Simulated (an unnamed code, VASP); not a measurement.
# MoS2: VASP beside the unnamed code

Wanted: the spread between two codes on one cell, functional and k mesh. The cell is taken from a series of runs on this material, whose earlier steps may have relaxed or scaled it; both programs get it as it stands.

Program: the unnamed code. Level of theory: plane waves, with VASP 6.6.1 beside it; single point at LDA and single point at PBEsol, spin-orbit coupling. Results are calculated unless marked as measured.

**1. Starting point**

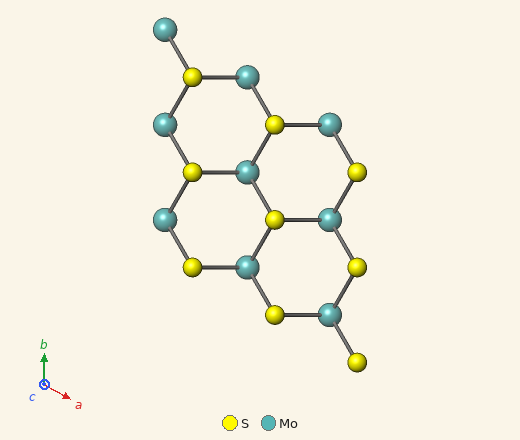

The cell as given, from above (sulfur yellow, molybdenum teal). 3×3×1 cells are drawn.

The cell holds 3 atoms: 2 S and 1 Mo. Its edges and angles: a = 3.169 Å, b = 3.169 Å, c = 18.130 Å, α = 90.0°, β = 90.0°, γ = 120.0°. It derives from MoS2. As first built, before any earlier steps moved the atoms: kind sheets cut from a layered crystal; sheets 1. Vacuum lies along c.

Structure file:

```cif
data_structure
_symmetry_space_group_name_H-M 'P 1'
_symmetry_Int_Tables_number 1
_cell_length_a 3.1690
_cell_length_b 3.1690
_cell_length_c 18.1303
_cell_angle_alpha 90.000
_cell_angle_beta 90.000
_cell_angle_gamma 120.000
_cell_volume 157.68
loop_
_atom_site_label
_atom_site_type_symbol
_atom_site_fract_x
_atom_site_fract_y
_atom_site_fract_z
_atom_site_occupancy
S1 S 0.66667 0.33333 0.58633 1
S2 S 0.66667 0.33333 0.41367 1
Mo3 Mo 0.33333 0.66667 0.50000 1
```

**2. VASP: single point, LDA**

With cell and atoms fixed, the geometry can't cause a difference; cores, projectors, grids and the points listed under the comparison can.

Lines of VASP's logs that name or quote its potential files are left out.

INCAR reads:

```
SYSTEM = MoS2
PREC = Accurate
ENCUT = 400
EDIFF = 1E-06
NELM = 100
ISMEAR = 0
SIGMA = 0.05
LREAL = .FALSE.
ALGO = Normal
GGA = PW92
NBANDS = 19
LASPH = .TRUE.
LORBIT = 11
LWAVE = .FALSE.
LCHARG = .FALSE.
KPAR = 2
ISIF = 0
LDIPOL = .TRUE.
IDIPOL = 3
DIPOL = 0.5 0.5 0.5
LVHAR = .TRUE.
```

POSCAR reads:

```
MoS2
1.0
    3.1690000000      0.0000000000      0.0000000000
   -1.5845000000      2.7444345050      0.0000000000
    0.0000000000      0.0000000000     18.1302960000
S Mo
2 1
Direct
    0.6666666670      0.3333333330      0.5863277690
    0.6666666670      0.3333333330      0.4136722310
    0.3333333330      0.6666666670      0.5000000000
```

KPOINTS reads:

```
Automatic mesh
0
Gamma
9 9 1
0 0 0
```

PAW data sets: S and Mo_sv (LDA family, release 64).

On the command line:

```bash
$ mpirun -np 2 vasp_std
```

Numbers of over 12 decimals in the logs are rounded to 6 here.

The program printed:

```text
[banner, memory and clock lines left out]
running    2 mpi-ranks, on    1 nodes
 distrk:  each k-point on    1 cores,    2 groups
 distr:  one band on    1 cores,    1 groups

 POSCAR found type information on POSCAR S Mo
 POSCAR found :  2 types and       3 ions
|                                                                             |
|               ----> ADVICE to this user running VASP <----                  |
|                                                                             |
|     You enforced a specific xc type in the INCAR file but a different       |
|     [... a line on the potential file left out ...]
|     I HOPE YOU KNOW WHAT YOU ARE DOING!                                     |
|                                                                             |

 LDA part: xc-table for (Slater(with rela. corr.)+PW92), standard interpolation
 POSCAR, INCAR and KPOINTS ok, starting setup
 FFT: planning ... GRIDC
 FFT: planning ... GRID_SOFT
 FFT: planning ... GRID
 WAVECAR not read
 entering main loop
       N       E                     dE             d eps       ncg     rms          rms(c)
DAV:   1     0.133153784126E+03    0.13315E+03   -0.12789E+04   616   0.917E+02
DAV:   2    -0.169073670380E+02   -0.15006E+03   -0.14693E+03   608   0.231E+02
DAV:   3    -0.256775643913E+02   -0.87702E+01   -0.86809E+01   570   0.512E+01
DAV:   4    -0.258433667714E+02   -0.16580E+00   -0.16554E+00   582   0.752E+00
DAV:   5    -0.258470063531E+02   -0.36396E-02   -0.36394E-02   586   0.107E+00    0.242E+01
DAV:   6    -0.247428614607E+02    0.11041E+01   -0.11222E+01   517   0.216E+01    0.845E+00
DAV:   7    -0.245188620415E+02    0.22400E+00   -0.52908E+00   528   0.143E+01    0.617E+00
DAV:   8    -0.243269254587E+02    0.19194E+00   -0.98804E-01   558   0.644E+00    0.131E+00
DAV:   9    -0.243254139045E+02    0.15116E-02   -0.29481E-02   532   0.106E+00    0.578E-01
DAV:  10    -0.243231786148E+02    0.22353E-02   -0.11896E-02   512   0.754E-01    0.902E-02
DAV:  11    -0.243231950196E+02   -0.16405E-04   -0.54393E-04   534   0.162E-01    0.562E-02
DAV:  12    -0.243232974349E+02   -0.10242E-03   -0.91034E-05   536   0.489E-02    0.283E-02
DAV:  13    -0.243235437825E+02   -0.24635E-03   -0.40968E-04   495   0.971E-02    0.593E-02
DAV:  14    -0.243237562181E+02   -0.21244E-03   -0.11039E-04   531   0.640E-02    0.187E-02
DAV:  15    -0.243238185908E+02   -0.62373E-04   -0.15775E-05   531   0.214E-02    0.776E-03
DAV:  16    -0.243238838793E+02   -0.65288E-04   -0.10080E-05   476   0.878E-03    0.416E-03
DAV:  17    -0.243239119838E+02   -0.28105E-04   -0.57464E-06   505   0.570E-03    0.221E-03
DAV:  18    -0.243239376798E+02   -0.25696E-04   -0.93006E-07   430   0.409E-03    0.209E-03
DAV:  19    -0.243239577783E+02   -0.20099E-04   -0.88864E-07   416   0.256E-03    0.176E-03
DAV:  20    -0.243239655313E+02   -0.77530E-05   -0.41328E-07   429   0.227E-03    0.394E-04
DAV:  21    -0.243239676192E+02   -0.20879E-05   -0.10566E-07   361   0.853E-04    0.181E-04
DAV:  22    -0.243239678950E+02   -0.27576E-06   -0.95549E-09   309   0.400E-04
   1 F= -.24323968E+02 E0= -.24323968E+02  d E =-.160164E-20
```

OUTCAR, selected parts (step 2):

```text
ion  position               nearest neighbor table
   1  0.667  0.333  0.586-   3 2.41   3 2.41   3 2.41
   2  0.667  0.333  0.414-   3 2.41   3 2.41   3 2.41
   3  0.333  0.667  0.500-   1 2.41   2 2.41   1 2.41   2 2.41   1 2.41   2 2.41

  LATTYP: Found a hexagonal cell.
 ALAT       =     3.1690000000
 C/A-ratio  =     5.7211410540

 Subroutine GETGRP returns: Found 12 space group operations
 (whereof 12 operations were pure point group operations)

The static configuration has the point symmetry D_3h.

 Found     12 irreducible k-points:

   k-points           NKPTS =     12   k-points in BZ     NKDIM =     12   number of bands    NBANDS=     19

   dimension x,y,z NGX =    24 NGY =   24 NGZ =  120
   dimension x,y,z NGXF=    48 NGYF=   48 NGZF=  240

   ENCUT  =  400.0 eV  29.40 Ry    5.42 a.u.   5.17  5.17 29.57*2*pi/ulx,y,z

   NELECT =      26.0000    total number of electrons

 k-points in reciprocal lattice and weights: Automatic mesh
   0.00000000  0.00000000  0.00000000       0.012
   0.11111111 -0.00000000  0.00000000       0.074
   0.22222222 -0.00000000  0.00000000       0.074
   0.33333333  0.00000000  0.00000000       0.074
   0.44444444 -0.00000000  0.00000000       0.074
   0.11111111  0.11111111  0.00000000       0.074
   0.22222222  0.11111111  0.00000000       0.148
   0.33333333  0.11111111  0.00000000       0.148
   0.44444444  0.11111111  0.00000000       0.074
   0.22222222  0.22222222  0.00000000       0.074
   0.33333333  0.22222222  0.00000000       0.148
   0.33333333  0.33333333  0.00000000       0.025

 dipolmoment           0.000000      0.000000     -0.000000 electrons x Angstroem

 average (electrostatic) potential at core
       1 -93.4359       2 -93.4359       3 -83.3465

 E-fermi :  -1.4858

 k-point     1 :       0.0000    0.0000    0.0000
  band No.  band energies     occupation
    ...
      9      -4.3704      2.00000
     10      -3.5947      2.00000
     11      -3.2536      2.00000
     12      -3.2536      2.00000
     13      -1.8396      2.00000
     14       1.0123      0.00000
     15       1.0123      0.00000
     16       1.2673      0.00000
     17       1.2673      0.00000
     18       3.7402      0.00000
    ...

 k-point     2 :       0.1111   -0.0000    0.0000
  band No.  band energies     occupation
    ...
      9      -4.2822      2.00000
     10      -4.1771      2.00000
     11      -3.5346      2.00000
     12      -2.8584      2.00000
     13      -1.9305      2.00000
     14       0.7987      0.00000
     15       0.8068      0.00000
     16       1.0665      0.00000
     17       1.3183      0.00000
     18       4.0684      0.00000
    ...

 k-point     3 :       0.2222   -0.0000    0.0000
  band No.  band energies     occupation
    ...
      9      -5.1622      2.00000
     10      -4.1056      2.00000
     11      -3.6723      2.00000
     12      -2.9911      2.00000
     13      -2.3818      2.00000
     14       0.3626      0.00000
     15       0.6818      0.00000
     16       0.9735      0.00000
     17       1.9028      0.00000
     18       4.7366      0.00000
    ...

  energy-cutoff  :      400.00
  volume of cell :      157.68
      direct lattice vectors                 reciprocal lattice vectors
     3.169000000  0.000000000  0.000000000     0.315556958  0.182186895  0.000000000
    -1.584500000  2.744434505  0.000000000     0.000000000  0.364373789  0.000000000
     0.000000000  0.000000000 18.130296000     0.000000000  0.000000000  0.055156298

 POSITION                                       TOTAL-FORCE (eV/Angst)
 -----------------------------------------------------------------------------------
      1.58450      0.91481     10.63030        -0.000000     -0.000000     -0.556573
      1.58450      0.91481      7.50000        -0.000000      0.000000      0.556573
     -0.00000      1.82962      9.06515         0.000000     -0.000000      0.000000
 -----------------------------------------------------------------------------------
    total drift:                                0.000001     -0.000001     -0.000000

  FREE ENERGIE OF THE ION-ELECTRON SYSTEM (eV)
  ---------------------------------------------------
  free  energy   TOTEN  =       -24.3239678950 eV

  energy  without entropy=      -24.3239678950  energy(sigma->0) =      -24.32396789

 vacuum level on the upper side and lower side of the slab         4.365         4.365

 total charge
# of ion       s       p       d       tot
------------------------------------------
    1        1.362   2.327   0.000   3.689
    2        1.362   2.327   0.000   3.689
    3        2.294   6.222   3.966  12.482
--------------------------------------------------
tot          5.018  10.876   3.966  19.860

[... 3 further parts left out ...]
```

**3. The unnamed code: single point, LDA**

The unnamed code runs on its default PAW (the set named soft_2) files.

The same cell, functional (in two slightly different forms), mesh and smearing now go to the unnamed code, which takes its cutoff from its data sets.

input.yaml reads:

```yaml
crystal:
  lattice:
    - [3.169, 0.0, 0.0]
    - [-1.5845, 2.744434505, 0.0]
    - [0.0, 0.0, 18.130296]
  atoms:
    - { symbol: S, position: [0.666666667, 0.333333333, 0.586327769] }
    - { symbol: S, position: [0.666666667, 0.333333333, 0.413672231] }
    - { symbol: Mo, position: [0.333333333, 0.666666667, 0.5] }
hamiltonian:
  xc: lda
  pseudopotentials: { kind: paw }
kpoints:
  mp_grid: { grid: [9, 9, 1] }
scf:
  occupations: { method: gaussian, width: 0.05 }
  n_extra_bands: 4
efield:
  axis: 3
  dipole_correction: true
  ramp_width: 0.04
output:
  forces: true
  eigenvalues: true
  write_density: true
  write_potential: true
  elf: true
  volumetric_format: npy
```

On the command line:

```bash
$ dft run input.yaml --threads 2 --pin off --max-ram 4608MiB --backend cpu --events-out ev --progress --plain --runs-dir out
```

The program printed:

```text
scf.n_extra_bands = 4 over 13 filled bands (N_el = 26.0): the run solves 17 bands
Engine: dft, x86_64-unknown-linux-gnu
Pseudopotentials: kind: paw
Pseudopotential: S, paw, valence charge 6, recommended cutoff 420 eV (normal), S.paw
Pseudopotential: Mo, paw, valence charge 14, recommended cutoff 420 eV (normal), Mo.paw
Functional definition: SPW92
  exchange = slater_x
  correlation = pw_c
Crystal: 3 atoms, lattice volume = 157.681 Å³
Basis set: ecut = 420 eV, 3061 PW (Γ)
Bands: 17, of which v1, the nominal top of the filled ones, is band 13 counted from 1 (12 counted from 0)
Symmetry: 6 space group operations
k-points: 12 of 81 (time reversal used)
Non-local potential: S, projectors of the file, l = 0: 2, l = 1: 2, l = 2: 2
Non-local potential: Mo, projectors of the file, l = 0: 3, l = 1: 2, l = 2: 2, l = 3: 1
PAW form: soft (Blöchl's): semilocal exchange-correlation on the pseudo side does not see the compensation charge
PAW frozen core: S, regenerated for the run's functional, and the local potential with it (the file was generated under x = pbe(κ = 0.804, μ = 0.219515), c = pbe(β = 0.066725))
PAW frozen core: Mo, regenerated for the run's functional, and the local potential with it (the file was generated under x = pbe(κ = 0.804, μ = 0.219515), c = pbe(β = 0.066725))
PAW one-centre angular grid: S, 110 points (default); XC on 64 Gauss nodes
PAW one-centre angular grid: Mo, 590 points (default); XC on 64 Gauss nodes
Initial density: superposition of atomic densities (neutral atoms: chi_scale 0, normalization atom), corrected by the library's trained network
Initial wavefunctions: pseudopotential atomic-orbital guess
Functional: x = slater, c = lda
SCF iter   1: F=—  HF=-6584.738183 eV  |F-HF|=—  |Δ(HF+E_count)|=         —  Δρ=4.74e-3  dr2=3.50e-2  ethr=1.77e-3  p=0.000 e·Å  D=3.34e-14 V/Å  ΔV_dip=-0.00 eV  dr2_dipole=8.82e-10  V_vac-E_F(+/−)=5.52/5.52 eV  ⟨swp⟩=9.4  Hψ=1454  notcnv=0
efield: sawtooth ramp at fractional position 0.9800 (placed from the atoms, in the widest stretch of the axis that holds none; the zero of the levels goes with the place), width 0.0400; the density the first Hamiltonian is built on has a dipole p = 0.000 e·Å; the dipole correction subtracts the counter field D = 3.34e-14 V/Å, which shifts the + side's vacuum level by -0.00 eV against the − side's; the planar-averaged density in the ramp window peaks in size at 5.4e-5 e/Å³
preconditioner: auto → none  [insulator: Δε(μ)=1.711 eV  Ē_g=8.000 eV  σ=0.050 eV  W_gap=1.00  n_scr=10 (ndim 8)  ℏωp=12.5 eV  f_vac=0.632  D(μ)=0.00/eV (n_scr^D=0)  ε∞_Penn≈3.5]
SCF iter   2: F=—  HF=-6584.757943 eV  |F-HF|=—  |Δ(HF+E_count)|=   1.98e-2  Δρ=5.72e-3  dr2=1.51e-1  ethr=1.35e-4  p=-0.000 e·Å  D=-2.25e-5 V/Å  ΔV_dip=0.00 eV  dr2_dipole=1.50e-7  V_vac-E_F(+/−)=5.06/5.06 eV  ⟨swp⟩=3.5  Hψ=542  notcnv=0
SCF iter   3: F=—  HF=-6584.738137 eV  |F-HF|=—  |Δ(HF+E_count)|=   1.98e-2  Δρ=1.99e-3  dr2=6.32e-3  ethr=1.35e-4  p=0.000 e·Å  D=7.84e-5 V/Å  ΔV_dip=-0.00 eV  dr2_dipole=1.75e-7  V_vac-E_F(+/−)=5.40/5.40 eV  ⟨swp⟩=2.8  Hψ=360  notcnv=0
SCF iter   4: F=—  HF=-6584.738294 eV  |F-HF|=—  |Δ(HF+E_count)|=   1.57e-4  Δρ=2.65e-4  dr2=1.03e-4  ethr=2.43e-5  p=-0.000 e·Å  D=-4.10e-4 V/Å  ΔV_dip=0.01 eV  dr2_dipole=8.40e-6  V_vac-E_F(+/−)=5.34/5.33 eV  ⟨swp⟩=1.8  Hψ=261  notcnv=0
SCF iter   5: F=—  HF=-6584.738403 eV  |F-HF|=—  |Δ(HF+E_count)|=   1.10e-4  Δρ=2.28e-4  dr2=8.32e-4  ethr=3.96e-7  p=0.002 e·Å  D=2.13e-3 V/Å  ΔV_dip=-0.04 eV  dr2_dipole=2.52e-4  V_vac-E_F(+/−)=5.30/5.34 eV  ⟨swp⟩=3.2  Hψ=368  notcnv=0
SCF iter   6: F=—  HF=-6584.738308 eV  |F-HF|=—  |Δ(HF+E_count)|=   9.56e-5  Δρ=2.54e-5  dr2=6.79e-7  ethr=3.96e-7  p=0.000 e·Å  D=2.04e-5 V/Å  ΔV_dip=-0.00 eV  dr2_dipole=3.53e-8  V_vac-E_F(+/−)=5.32/5.32 eV  ⟨swp⟩=2.0  Hψ=269  notcnv=0
SCF iter   7: F=—  HF=-6584.738194 eV  |F-HF|=—  |Δ(HF+E_count)|=   1.14e-4  Δρ=8.37e-6  dr2=1.35e-7  ethr=3.85e-10  p=0.000 e·Å  D=1.03e-5 V/Å  ΔV_dip=-0.00 eV  dr2_dipole=8.27e-10  V_vac-E_F(+/−)=5.32/5.32 eV  ⟨swp⟩=14.8  Hψ=2009  notcnv=0
SCF iter   8: F=-6584.738194 eV  HF=-6584.738194 eV  |F-HF|=2.26e-9  |Δ(HF+E_count)|=   2.01e-8  Δρ=2.10e-6  dr2=4.32e-9  ethr=3.85e-10  p=-0.000 e·Å  D=-4.70e-6 V/Å  ΔV_dip=0.00 eV  dr2_dipole=3.01e-10  V_vac-E_F(+/−)=5.32/5.32 eV  ⟨swp⟩=11.1  Hψ=1537  notcnv=0
SCF 1 converged in 8 iterations: F = -6584.738194 eV  dr2 = 4.32e-9
  greatest PAW one-centre occupation: 0.999 electrons in one spin orbital (limit 2), on the Mo atom at site 2 (counted from 0), in its partial waves of l = 0
WARN: The output density's exchange-correlation potential varies sharply where the density is thin. Do not read a vacuum level from v_tot or v_xc, or from such a field of the output density. On a cell that repeats whose density bears no net charge and no dipole along the vacuum's axis use v_es (v_loc + v_h of the components); under efield.dipole_correction with no amplitude use v_es + v_field, which holds any externa [...]
SCF converged after 8 iterations
Free energy (F): -6584.738194 eV
Harris-Foulkes:  -6584.738194 eV  (|F-HF|=2.26e-9)
Internal energy: -6584.738194 eV  (E = F + TS)
E sigma→0 (E₀):  -6584.738194 eV
Fermi energy:    0.172407 eV
Dipole field:    D = 0.000022 V/Å  (p = 0.000019 e·Å, saw-weighted, corrected)
Work function:   Φ+ = 5.3211 eV   Φ− = 5.3215 eV
Levels:          The Fermi level and band energies are counted from a zero that moves with the ramp; work functions are not
--- Per-component energies (eV) ---
  E_band       = -437.906044
  E_kinetic    = 656.092116
  E_local      = -14017.513470  (includes V_loc(G=0)·N_el)
  E_nonlocal   = 206.095876
  E_hartree    = 6639.942959
  E_xc         = -375.272196
  E_vxc        = -404.565659  (∫ρ·V_xc dr)
  E_paw        = -4226.640404  (= ΣΔE_a)
  E_vpaw       = -157.901743  (= ΣTr[D̂ρ^β])
  E_aug_tail   = 0.000028  (compensation charges beyond the density's cutoff)
  E_efield     = 0.000000  (sawtooth field / dipole correction)
  E_vefield    = 0.000000  (∫n·V_field dr)
  E_ewald      = 4531.777686
  E_core_change = 0.779211  (= ΣΔE_core)
  E_smearing   = -0.000000  (= −TS)
  E_closure    = -0.000000  (closes the sum)
  Σ components = -6584.738194   (vs F -6584.738194, Δ=0.00e0)
--- Forces (eV/Å), atoms counted from 1 ---
  atom   1  S     -0.00000000    -0.00000000    -0.55605028
  atom   2  S      0.00000000    -0.00000000     0.55604137
  atom   3  Mo     0.00000000    -0.00000000     0.00000608
  max |Σ_I F_I| component: 2.83e-6 eV/Å
--- Band table (eV; the first three rows and the last of 12) ---
  k-point 0: bands = [... 9 lower, -2.4778, -2.1390, -2.1390, -0.7203, 2.1245, 2.1245, 2.3809, 2.3809]
  k-point 1: bands = [... 9 lower, -3.0647, -2.4198, -1.7424, -0.8111, 1.9107, 1.9153, 2.1797, 2.4300]
  k-point 2: bands = [... 9 lower, -2.9905, -2.5604, -1.8714, -1.2634, 1.4739, 1.7947, 2.0758, 3.0137]
  k-point 11: bands = [... 9 lower, -4.1703, -3.5575, -2.7980, -0.6901, 1.0349, 2.3288, 2.9010, 4.2317]
```

The job ended after 1.8 s (2 threads of Intel Xeon Platinum 8375C at 2.90GHz (Ice Lake), shared host; peak memory 0.47 GiB).

Reading the cycles: dr2 is the Hartree energy of the density residual (eV), the measure of convergence; HF is the Harris–Foulkes estimate of the energy, which meets the free energy F at convergence.

**4. Differences**

Known differences besides the PAW data sets themselves: the cutoff is 420 eV in the unnamed code and 400 eV in VASP; the unnamed code makes its cores anew for this functional, VASP keeps those of its LDA data sets. Total energies have different zeros and are not compared.

Compared:

| quantity | unnamed code | VASP | difference |
| --- | --- | --- | --- |
| gap on the k mesh (eV) | 1.725 | 1.731 | -0.006 |

Forces (eV/Å; atoms numbered as in POSCAR):

| atom | unnamed code x, y, z | VASP x, y, z |
| --- | --- | --- |
| S1 | 0.000, 0.000, -0.556 | 0.000, 0.000, -0.557 |
| S2 | 0.000, 0.000, 0.556 | 0.000, 0.000, 0.557 |
| Mo3 | 0.000, 0.000, 0.000 | 0.000, 0.000, 0.000 |

The forces differ by 0.2 meV/Å r.m.s., which is 0.1 % of the r.m.s. force of 0.26 eV/Å (both taken over all components).

**5. Further runs**

How far does this hang on the set-up? Further runs change one program's set-up at a time, as the table lists.

| run | r.m.s. force difference (% of the r.m.s. force) |
| --- | --- |
| as above | 0.095 |
| VASP with GGA = CA, the Perdew-Zunger form of LDA | 3.1 |
| VASP with the data sets S_GW and Mo_sv_GW, a cutoff of 560 eV and GGA = CA, the Perdew-Zunger form of LDA | 7.4 |
| VASP with the data sets S_h and Mo_sv, a cutoff of 650 eV and GGA = CA, the Perdew-Zunger form of LDA | 7.6 |

(Part 1 of 2 ends here.)

[Lines on the potential files, build, host, timing and source positions are cut from VASP's logs without a mark.]

[Logs are printed without paths, hosts, clocks, repeated set-up lines and the standing remarks that a program may print on its own settings, such as how far it seeks lower states.]

[Hosts, paths, dates, database ids (printed as entryN), source tags and the programs' standing remarks are cut or masked in the printed files.]
